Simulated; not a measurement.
# GaP: infrared lines

GaP in the cubic space group F4̄3m, a = 5.507 Å. Zone-centre modes computed with PBE by linear response (a plane-wave cutoff of 420 eV and 8 × 8 × 8 k-points), at the computed lattice constants. Each line is drawn with a width of 12 cm⁻¹, chosen for the plot; the lines are those of transverse modes, and the longitudinal ones of polar modes lie higher.

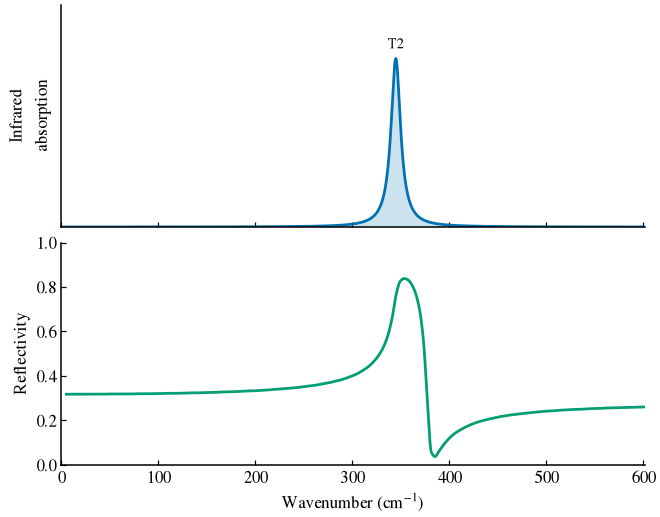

With two atoms in the primitive cell there are 3 optical modes. The two transverse ones lie at 344.7 cm⁻¹; the longitudinal one is lifted by its electric field. The vibrations raise the dielectric constant from 10.62 (electrons alone) to 12.85. By the Lyddane–Sachs–Teller relation the longitudinal partner of the single infrared mode then lies at 379 cm⁻¹. More than 80 % of the light is reflected from about 345 to 360 cm⁻¹: the reststrahlen band. The reflectivity treats each mode as an oscillator whose damping is assumed to be 2 % of its frequency.

Measured cost: 14 s on 4 threads of Arm Neoverse V1, shared host (DFPT phonons, PBE, GaP, 2 atoms, k-mesh 8×8×8, cutoff 420 eV).
